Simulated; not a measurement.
## Single-point calculation of SiH3ClO

- system: SiH3ClO
- method: RKS B3LYP-D4/def2-TZVPP

The geometry comes from this level: PBE0-D4/def2-TZVP.

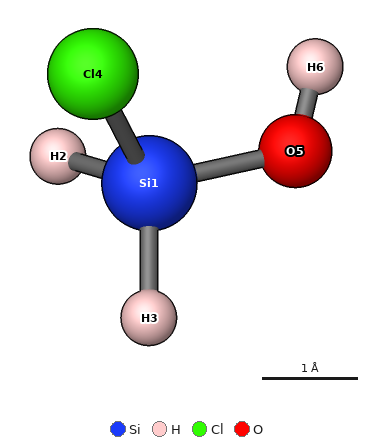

Figure 1. The structure (ball-and-stick view, seen at a tilt; atoms are numbered from 1 in the order of the input). Bond lengths as drawn: Cl–Si 2.06 Å, H–O 0.96 Å, H–Si 1.47 to 1.48 Å and O–Si 1.63 Å.

## Summary

- outcome: converged
- total energy: −22501.6807 eV
- mean-field energy: −22501.5051 eV
- dispersion energy: −0.1755 eV
- SCF solution under orbital rotations: stable
- hardware: 4 threads of Arm Neoverse V2, 23 GiB of memory available, shared host
- wall time: 0.95 s (CPU time 3.3 s)
- peak memory: 0.46 GiB

## Input
```yaml
crystal:
  periodic: [false, false, false]
  atoms:
    - {symbol: Si, position_ang: [-0.843461, 0.950387, -0.522131]}
    - {symbol: H, position_ang: [-1.443399, 1.739963, -1.622035]}
    - {symbol: H, position_ang: [-1.727104, -0.130703, -0.049402]}
    - {symbol: Cl, position_ang: [-0.540192, 2.272858, 1.021567]}
    - {symbol: O, position_ang: [0.552047, 0.232817, -0.972763]}
    - {symbol: H, position_ang: [1.264459, 0.781810, -1.304052]}
basis:
  gaussian: {orbitals: def2-TZVPP}
hamiltonian: {xc: {name: B3LYP}, dispersion: d4}
```

Launched with:
```bash
dft run in.yaml --threads 4 --pin off --events-out ev --progress --plain --max-ram 9574MiB
```

## What the program printed
```
Functional definition: B3LYP
  name "B3LYP"
  cite "Stephens, Devlin, Chabalowski & Frisch, J. Phys. Chem. 98, 11623 (1994) doi:10.1021/j100096a001"
  cite "Becke, Phys. Rev. A 38, 3098 (1988) doi:10.1103/PhysRevA.38.3098"
  cite "Lee, Yang & Parr, Phys. Rev. B 37, 785 (1988) doi:10.1103/PhysRevB.37.785"
  cite "Vosko, Wilk & Nusair, Can. J. Phys. 58, 1200 (1980) doi:10.1139/p80-159"
  parameter a0 = 0.2
  parameter ax = 0.72
  parameter ac = 0.81
  exchange = (1 - a0 - ax)*slater_x + ax*b88_x + a0*exact_x
  correlation = (1 - ac)*vwn_rpa_c + ac*lyp_c
932 factors; their error is unknown
mean field evaluation 1: about -22496.5496 eV, gradient 5.6e1 eV
mean field evaluation 2: about -22483.8957 eV, gradient 9.9e1 eV
mean field evaluation 4: about -22501.4537 eV, gradient 3.1e0 eV
mean field evaluation 8: about -22501.4676 eV, gradient 4.2e-2 eV
mean field -22501.50489512 eV, -826.9150528280 hartree, gradient 7.0e-5 eV, S^2 0.000000; 0 other end points of the search recorded, 0 dependent functions left out
reference -22501.50512734 eV, -826.9150613618 hartree; 21, 21 occupied and 136, 136 virtual orbitals, 932 factors
Total energy: -22501.68065527 eV, -826.9215118943 hartree
```
